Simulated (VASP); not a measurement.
# Hf2InC under strain, part 3 of 4

Aim: follow the pressure of Hf2InC through compression, expansion and shear. All runs use PBEsol. Left out of this account: 1 further run (self-consistent run: a reference on another mesh). The start is a computed cell from the Materials Project.

VASP 6.6.1; PBEsol; plane waves and PAW (Hf_pv, In_d, C).

Still holding for the runs below: Spin-orbit coupling is off here; with elements this heavy it splits and shifts levels by tenths of an eV or more.

So far, pressure (GPa): step 2 (bands, cell as listed) -2.93; step 3 (cell volume +4.0 %) -8.35; step 4 (cell volume +8.0 %) -12.7.

**5. Bands, sheared, principal strains -1.0, +0.4, +0.5 %**

The cell is sheared at fixed volume, which lowers its symmetry.

INCAR

```
SYSTEM = Hf2InC
PREC = Accurate
ENCUT = 520
EDIFF = 1E-06
NELM = 100
ISMEAR = -1
SIGMA = 0.05
LREAL = .FALSE.
ALGO = Normal
GGA = PS
NBANDS = 57
LASPH = .TRUE.
LORBIT = 11
LWAVE = .FALSE.
LCHARG = .FALSE.
KPAR = 8
```

POSCAR

```
Hf2InC
1.0
    3.3124090000     -0.0088430000     -0.0187370000
   -1.6638630000      2.8809980000     -0.0032260000
   -0.0836280000     -0.0649100000     14.7126330000
Hf In C
4 2 2
Direct
    0.6666666700      0.3333333300      0.5822616500
    0.3333333300      0.6666666700      0.0822616500
    0.3333333300      0.6666666700      0.4177383500
    0.6666666700      0.3333333300      0.9177383500
    0.6666666700      0.3333333300      0.2500000000
    0.3333333300      0.6666666700      0.7500000000
    0.0000000000      0.0000000000      0.5000000000
    0.0000000000      0.0000000000      0.0000000000
```

KPOINTS

```
Automatic mesh
0
Gamma
10 10 2
0 0 0
```

KPOINTS_OPT

```
Line mode
12
Line-mode
Reciprocal
  0.50000000  -0.50000000   0.00000000 X
  0.00000000   0.00000000   0.00000000 GAMMA

  0.00000000   0.00000000   0.00000000 GAMMA
  0.00000000   0.00000000  -0.50000000 Y

  0.50000000  -0.50000000  -0.50000000 L
  0.00000000   0.00000000   0.00000000 GAMMA

  0.00000000   0.00000000   0.00000000 GAMMA
  0.00000000   0.50000000   0.00000000 Z

  0.50000000   0.00000000   0.00000000 N
  0.00000000   0.00000000   0.00000000 GAMMA

  0.00000000   0.00000000   0.00000000 GAMMA
  0.00000000   0.50000000  -0.50000000 M

  0.50000000   0.00000000  -0.50000000 R
  0.00000000   0.00000000   0.00000000 GAMMA
```

The projector-augmented-wave data sets are Hf_pv, In_d and C (PBE family, release 64).

Command:

```
> mpirun -np 8 vasp_std
```

Log:

```text
[... set-up lines as in an earlier step ...]
 entering main loop
       N       E                     dE             d eps       ncg     rms          rms(c)
DAV:   1     0.661236497928E+03    0.66124E+03   -0.34627E+04 11880   0.151E+03
DAV:   2     0.616611842631E+01   -0.65507E+03   -0.61199E+03 12056   0.433E+02
DAV:   3    -0.768399005991E+02   -0.83006E+02   -0.78191E+02 13822   0.136E+02
DAV:   4    -0.825808707874E+02   -0.57410E+01   -0.56398E+01 15840   0.326E+01
DAV:   5    -0.828344638926E+02   -0.25359E+00   -0.25305E+00 16544   0.695E+00    0.109E+02
DAV:   6    -0.734554700355E+02    0.93790E+01   -0.24493E+01 15715   0.200E+01    0.643E+01
DAV:   7    -0.736039671839E+02   -0.14850E+00   -0.65693E+00 13806   0.873E+00    0.188E+01
DAV:   8    -0.735466099878E+02    0.57357E-01   -0.55588E-01 14853   0.302E+00    0.403E+00
DAV:   9    -0.735257866347E+02    0.20823E-01   -0.10319E-01 14478   0.144E+00    0.179E+00
DAV:  10    -0.735247626991E+02    0.10239E-02   -0.20803E-02 15740   0.644E-01    0.723E-01
DAV:  11    -0.735250076223E+02   -0.24492E-03   -0.10336E-02 16000   0.315E-01    0.511E-01
DAV:  12    -0.735244496190E+02    0.55800E-03   -0.36662E-03 15711   0.143E-01    0.501E-01
DAV:  13    -0.735243920970E+02    0.57522E-04   -0.33324E-04 15455   0.559E-02    0.122E-01
DAV:  14    -0.735243883206E+02    0.37764E-05   -0.75163E-05 15421   0.313E-02    0.759E-02
DAV:  15    -0.735243870905E+02    0.12301E-05   -0.12161E-05 15000   0.157E-02    0.417E-02
DAV:  16    -0.735243866634E+02    0.42710E-06   -0.57329E-06 12908   0.847E-03
   1 F= -.73524387E+02 E0= -.73514947E+02  d E =-.188797E-01
 Start KPOINTS_OPT (optional k-point list driver)
k-point batch [1-84\84]
       N       E                     dE             ncg
DAV:   1     0.833308475092E+04   -0.82062E+05     9665
DAV:   2    -0.462951382240E+05   -0.54628E+05     9688
DAV:   3    -0.530548062677E+05   -0.67597E+04    11282
DAV:   4    -0.535045030715E+05   -0.44970E+03    12552
DAV:   5    -0.535228516158E+05   -0.18349E+02    13256
DAV:   6    -0.535235396119E+05   -0.68800E+00    14504
DAV:   7    -0.535235543114E+05   -0.14699E-01    13976
DAV:   8    -0.535235545801E+05   -0.26871E-03    13985
DAV:   9    -0.535235545853E+05   -0.51970E-05     8926
DAV:  10    -0.535235545861E+05   -0.84367E-06     7538
```

Wall time 3.9 min (8 MPI ranks of AMD EPYC 7R43, shared host); peak memory 9.1 GiB; 30 min of CPU time.

From OUTCAR (step 5):

```text
   k-points           NKPTS =    104   k-points in BZ     NKDIM =    104   number of bands    NBANDS=     57

   ENCUT  =  520.0 eV  38.22 Ry    6.18 a.u.   6.16  6.19 27.36*2*pi/ulx,y,z

   NELECT =      74.0000    total number of electrons

 E-fermi :   6.3892

 k-point     1 :       0.0000    0.0000    0.0000
  band No.  band energies     occupation
    ...
     30       3.5243      2.00000
     31       3.5363      2.00000
     32       3.5777      2.00000
     33       3.6929      2.00000
     34       4.7344      2.00000
     35       6.9710      0.00002
     36       7.4895      0.00000
     37       7.5651      0.00000
     38       7.5945      0.00000
     39       7.6553      0.00000
    ...

  Total       -2.7401614     -3.2832640     -1.4766681      0.5287089      0.9935316      1.2839382
  in kB      -31.3185711    -37.5259412    -16.8775219      6.0428583     11.3555317     14.6747225
  external PRESSURE =     -28.5740114 kB  Pullay stress =       0.0000000 kB

 POSITION                                       TOTAL-FORCE (eV/Angst)
 -----------------------------------------------------------------------------------
      1.60496      0.91664      8.55304         0.123748      0.094401     -0.116479
     -0.01199      1.91238      1.20189         0.115128      0.089846     -0.117984
     -0.04004      1.89060      6.13763        -0.123748     -0.094401      0.116479
      1.57690      0.89487     13.48878        -0.115128     -0.089846      0.117984
      1.63274      0.93821      3.66459        -0.012667     -0.005919     -0.001842
     -0.06783      1.86904     11.02608         0.012667      0.005919      0.001842
     -0.04181     -0.03245      7.35632         0.000000     -0.000000      0.000000
      0.00000      0.00000      0.00000         0.000000     -0.000000      0.000000
 -----------------------------------------------------------------------------------
    total drift:                                0.000000      0.000000      0.000000

  FREE ENERGIE OF THE ION-ELECTRON SYSTEM (eV)
  ---------------------------------------------------
  free  energy   TOTEN  =       -73.5243866634 eV

  energy  without entropy=      -73.5055069864  energy(sigma->0) =      -73.51494682

[... 1 part as in an earlier step ...]

[... 14 further parts left out ...]
```

The path and its labels are those of the sheared lattice, so a letter need not mean the same point as in the unstrained cell.

This step gave:

```
irreducible k points    : 104
symmetry operations     : 2
free energy (TOTEN)     : -73.5244 eV
energy at zero smearing : -73.5149 eV
Fermi energy            : 6.389 eV
pressure                : -2.857 GPa
```

Electronic bands along the path, in eV, zero at the Fermi level; # counts the bands kept:

```
    point     #9    #10    #11    #12    #13    #14   #15   #16
        X  -2.68  -2.26  -1.65  -1.56  -0.95  -0.92  2.06  3.01
        Γ  -2.70  -1.65   0.58   1.10   1.18   1.21  1.27  1.29
        Y  -2.18  -2.18   0.89   0.89   1.18   1.20  1.26  1.28
jump to L  -2.65  -2.63  -1.60  -1.58  -0.93  -0.93  2.55  2.56
        Γ  -2.70  -1.65   0.58   1.10   1.18   1.21  1.27  1.29
        Z  -2.68  -2.26  -1.65  -1.56  -0.95  -0.91  2.06  3.01
jump to N  -2.72  -2.24  -1.65  -1.55  -0.92  -0.88  2.07  2.94
        Γ  -2.70  -1.65   0.58   1.10   1.18   1.21  1.27  1.29
        M  -2.65  -2.63  -1.60  -1.57  -0.94  -0.92  2.55  2.56
jump to R  -2.64  -2.62  -1.61  -1.56  -0.91  -0.89  2.56  2.58
        Γ  -2.70  -1.65   0.58   1.10   1.18   1.21  1.27  1.29
```

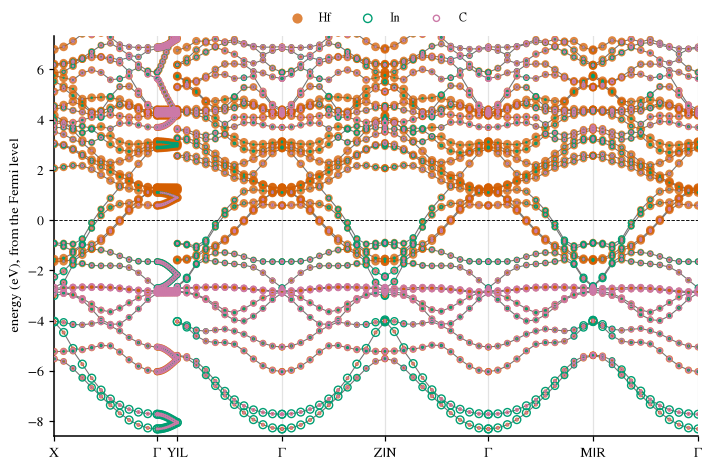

Electronic bands along the path; dots are coloured as in the legend, and their area grows with the weight.

Force by atom:

```
atom  x (eV/Å)  y (eV/Å)  z (eV/Å)   size
 Hf1     0.124     0.094    -0.116  0.194
 Hf2     0.115     0.090    -0.118  0.188
 Hf3    -0.124    -0.094     0.116  0.194
 Hf4    -0.115    -0.090     0.118  0.188
 In5    -0.013    -0.006    -0.002  0.014
 In6     0.013     0.006     0.002  0.014
  C7     0.000     0.000     0.000  0.000
  C8     0.000     0.000     0.000  0.000
```

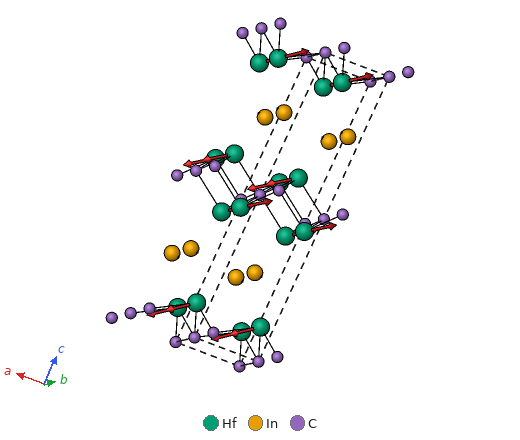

Force as arrows, the longest 0.194 eV/Å. Bonds to atoms that aren't drawn are left out. 2×2×1 cells are drawn. Some periodic images of atoms are drawn too.

 The pressure is -2.86 GPa, and the symmetry operations fall from 24 to 2.

**6. Bands, volume times 0.96**

The cell is compressed evenly, with fractional positions held.

INCAR is that of step 5.

POSCAR: that of step 5 with these lines changed.

```diff
@@ -2,5 +2,5 @@
 1.0
-    3.3124090000     -0.0088430000     -0.0187370000
-   -1.6638630000      2.8809980000     -0.0032260000
-   -0.0836280000     -0.0649100000     14.7126330000
+    3.2653326879      0.0000000000      0.0000000000
+   -1.6326663440      2.8278610596      0.0000000000
+    0.0000000000      0.0000000000     14.5737235699
 Hf In C
```

KPOINTS is that of step 5.

KPOINTS_OPT

```
Line mode
12
Line-mode
Reciprocal
  0.00000000   0.00000000   0.00000000 GAMMA
  0.50000000   0.00000000   0.00000000 M

  0.50000000   0.00000000   0.00000000 M
  0.33333333   0.33333333   0.00000000 K

  0.33333333   0.33333333   0.00000000 K
  0.00000000   0.00000000   0.00000000 GAMMA

  0.00000000   0.00000000   0.00000000 GAMMA
  0.00000000   0.00000000   0.50000000 A

  0.00000000   0.00000000   0.50000000 A
  0.50000000   0.00000000   0.50000000 L

  0.50000000   0.00000000   0.50000000 L
  0.33333333   0.33333333   0.50000000 H

  0.33333333   0.33333333   0.50000000 H
  0.00000000   0.00000000   0.50000000 A

  0.50000000   0.00000000   0.50000000 L
  0.50000000   0.00000000   0.00000000 M

  0.33333333   0.33333333   0.00000000 K
  0.33333333   0.33333333   0.50000000 H
```

Command:

```
> mpirun -np 8 vasp_std
```

Log:

```text
[... set-up lines as in an earlier step ...]
 entering main loop
       N       E                     dE             d eps       ncg     rms          rms(c)
DAV:   1     0.674991450162E+03    0.67499E+03   -0.34793E+04  3200   0.153E+03
DAV:   2     0.892893275011E+01   -0.66606E+03   -0.62077E+03  3256   0.437E+02
DAV:   3    -0.768339333202E+02   -0.85763E+02   -0.80770E+02  3666   0.138E+02
DAV:   4    -0.828091141802E+02   -0.59752E+01   -0.58638E+01  4336   0.332E+01
DAV:   5    -0.830362417463E+02   -0.22713E+00   -0.22663E+00  4408   0.658E+00    0.117E+02
DAV:   6    -0.734317282046E+02    0.96045E+01   -0.24495E+01  4216   0.206E+01    0.684E+01
DAV:   7    -0.736145131357E+02   -0.18278E+00   -0.67162E+00  3673   0.868E+00    0.197E+01
DAV:   8    -0.735500315060E+02    0.64482E-01   -0.54020E-01  3955   0.301E+00    0.420E+00
DAV:   9    -0.735303308458E+02    0.19701E-01   -0.97919E-02  3896   0.143E+00    0.169E+00
DAV:  10    -0.735293817235E+02    0.94912E-03   -0.18268E-02  4321   0.624E-01    0.642E-01
DAV:  11    -0.735292559307E+02    0.12579E-03   -0.23971E-03  4352   0.244E-01    0.535E-01
DAV:  12    -0.735292407001E+02    0.15231E-04   -0.21169E-04  4273   0.572E-02    0.404E-01
DAV:  13    -0.735291937850E+02    0.46915E-04   -0.35451E-04  3966   0.668E-02    0.122E-01
DAV:  14    -0.735291866681E+02    0.71169E-05   -0.42320E-05  3858   0.230E-02    0.449E-02
DAV:  15    -0.735291856668E+02    0.10012E-05   -0.71358E-06  3594   0.763E-03    0.141E-02
DAV:  16    -0.735291858911E+02   -0.22428E-06   -0.54500E-07  2243   0.312E-03
   1 F= -.73529186E+02 E0= -.73520078E+02  d E =-.182156E-01
 Start KPOINTS_OPT (optional k-point list driver)
k-point batch [1-28\108]
       N       E                     dE             ncg
DAV:   1     0.301950644679E+04   -0.58018E+05     3216
DAV:   2    -0.149870719204E+05   -0.18007E+05     3248
DAV:   3    -0.172538480915E+05   -0.22668E+04     3647
DAV:   4    -0.174033121976E+05   -0.14946E+03     4192
DAV:   5    -0.174099339381E+05   -0.66217E+01     4472
DAV:   6    -0.174101086513E+05   -0.17471E+00     4743
DAV:   7    -0.174101125396E+05   -0.38883E-02     4680
DAV:   8    -0.174101126147E+05   -0.75097E-04     4454
DAV:   9    -0.174101126162E+05   -0.15580E-05     2992
DAV:  10    -0.174101126166E+05   -0.31539E-06     2520
[...]
k-point batch [85-108\108]
       N       E                     dE             ncg
DAV:   1     0.334393418567E+04   -0.66403E+05     2752
DAV:   2    -0.120240301404E+05   -0.15368E+05     2784
DAV:   3    -0.138984525339E+05   -0.18744E+04     3109
DAV:   4    -0.140201252587E+05   -0.12167E+03     3568
DAV:   5    -0.140262435755E+05   -0.61183E+01     3912
DAV:   6    -0.140264368589E+05   -0.19328E+00     4016
DAV:   7    -0.140264400952E+05   -0.32363E-02     4064
DAV:   8    -0.140264401608E+05   -0.65582E-04     3656
DAV:   9    -0.140264401621E+05   -0.13099E-05     2624
DAV:  10    -0.140264401624E+05   -0.28221E-06     2072
```

Run time: 2 min. Hardware: 8 MPI ranks; peak memory 3.7 GiB.

OUTCAR, selected parts (step 6):

```text
   ENCUT  =  520.0 eV  38.22 Ry    6.18 a.u.   6.07  6.07 27.10*2*pi/ulx,y,z

   NELECT =      74.0000    total number of electrons

 E-fermi :   6.7414

 k-point     1 :       0.0000    0.0000    0.0000
  band No.  band energies     occupation
    ...
     30       3.7966      2.00000
     31       3.8183      2.00000
     32       3.8183      2.00000
     33       4.0261      2.00000
     34       5.0006      2.00000
     35       7.3169      0.00002
     36       7.8281      0.00000
     37       8.0211      0.00000
     38       8.0211      0.00000
     39       8.0353      0.00000
    ...

  Total        2.9339512      2.9339512      3.6126273     -0.0000000      0.0000000      0.0000000
  in kB       34.9307123     34.9307123     43.0108192     -0.0000000      0.0000000      0.0000000
  external PRESSURE =      37.6240812 kB  Pullay stress =       0.0000000 kB

 POSITION                                       TOTAL-FORCE (eV/Angst)
 -----------------------------------------------------------------------------------
      1.63267      0.94262      8.48572        -0.000000      0.000000      0.273361
     -0.00000      1.88524      1.19886         0.000000     -0.000000      0.273361
     -0.00000      1.88524      6.08800         0.000000     -0.000000     -0.273361
      1.63267      0.94262     13.37487        -0.000000      0.000000     -0.273361
      1.63267      0.94262      3.64343         0.000000     -0.000000      0.000000
     -0.00000      1.88524     10.93029        -0.000000      0.000000      0.000000
      0.00000      0.00000      7.28686         0.000000      0.000000      0.000000
      0.00000      0.00000      0.00000        -0.000000      0.000000      0.000000
 -----------------------------------------------------------------------------------
    total drift:                               -0.000008      0.000004     -0.000000

  FREE ENERGIE OF THE ION-ELECTRON SYSTEM (eV)
  ---------------------------------------------------
  free  energy   TOTEN  =       -73.5291858911 eV

  energy  without entropy=      -73.5109703319  energy(sigma->0) =      -73.52007811

[... 4 parts as in an earlier step ...]

[... 12 further parts left out ...]
```

Numbers from this step:

- irreducible k points: 28
- symmetry operations: 24
- free energy (TOTEN): -73.5292 eV
- energy at zero smearing: -73.5201 eV
- Fermi energy: 6.741 eV
- pressure: 3.762 GPa

The electronic bands at the labelled points (eV, zero at the Fermi level; # counts the bands kept):

```
    point    #11    #12    #13    #14    #15   #16   #17   #18
        Γ   0.58   1.09   1.28   1.28   1.29  1.29  3.05  3.05
        M  -1.74  -1.64  -0.92  -0.89   2.19  3.13  3.23  3.64
        K  -1.02  -1.02  -1.01  -1.01  -0.03  1.60  1.81  1.81
        Γ   0.58   1.09   1.28   1.28   1.29  1.29  3.05  3.05
        A   0.87   0.87   1.29   1.29   1.29  1.29  3.15  3.15
        L  -1.68  -1.68  -0.90  -0.90   2.70  2.70  3.41  3.41
        H  -1.23  -1.23  -0.81  -0.81   0.69  0.69  1.74  1.74
        A   0.87   0.87   1.29   1.29   1.29  1.29  3.15  3.15
jump to L  -1.68  -1.68  -0.90  -0.90   2.70  2.70  3.41  3.41
        M  -1.74  -1.64  -0.92  -0.89   2.19  3.13  3.23  3.64
jump to K  -1.02  -1.02  -1.01  -1.01  -0.03  1.60  1.81  1.81
        H  -1.23  -1.23  -0.81  -0.81   0.69  0.69  1.74  1.74
```

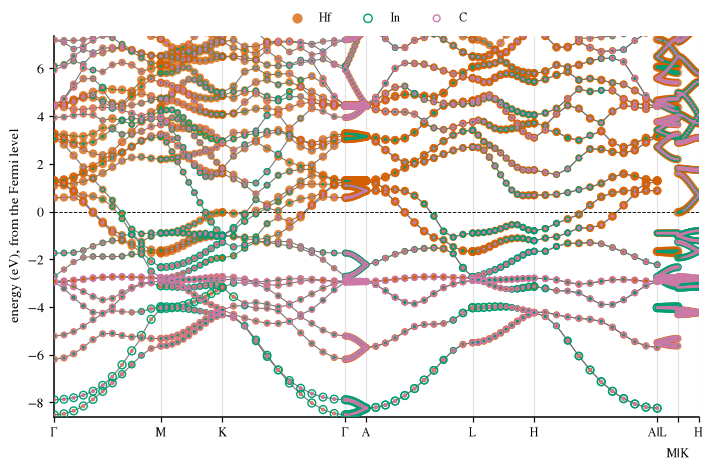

Electronic bands along the path; dots are coloured as in the legend, and their area grows with the weight.

Force by atom:

```
atom  x (eV/Å)  y (eV/Å)  z (eV/Å)   size
 Hf1     0.000     0.000     0.273  0.273
 Hf2     0.000     0.000     0.273  0.273
 Hf3     0.000     0.000    -0.273  0.273
 Hf4     0.000     0.000    -0.273  0.273
 In5     0.000     0.000     0.000  0.000
 In6     0.000     0.000     0.000  0.000
  C7     0.000     0.000     0.000  0.000
  C8     0.000     0.000     0.000  0.000
```

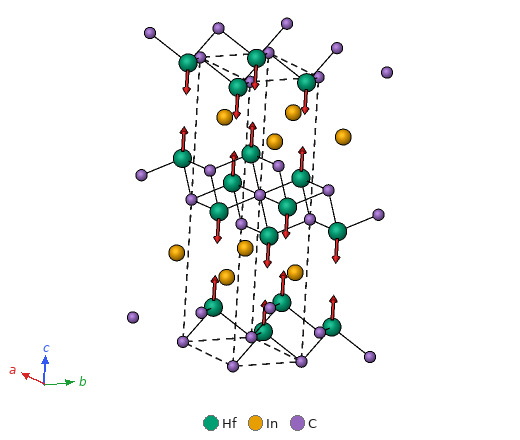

Force as arrows, the longest 0.273 eV/Å. Bonds to atoms that aren't drawn are left out. 2×2×1 cells are drawn. Some periodic images of atoms are drawn too.

 The pressure is 3.76 GPa.

[end of part 3 of 4]

[Lines on the potential files, build, host, timing and source positions are cut from VASP's logs without a mark.]

[Logs are printed without paths, hosts, clocks, repeated set-up lines and the standing remarks that a program may print on its own settings, such as how far it seeks lower states.]

[Hosts, paths, dates, database ids (printed as entryN), source tags and the programs' standing remarks are cut or masked in the printed files.]

[A measured line is paired with the nearest computed mode of its activity, which favours agreement.]

[In band tables of VASP the shares of atoms and orbitals are scaled to a sum of 1 inside the atoms' spheres.]
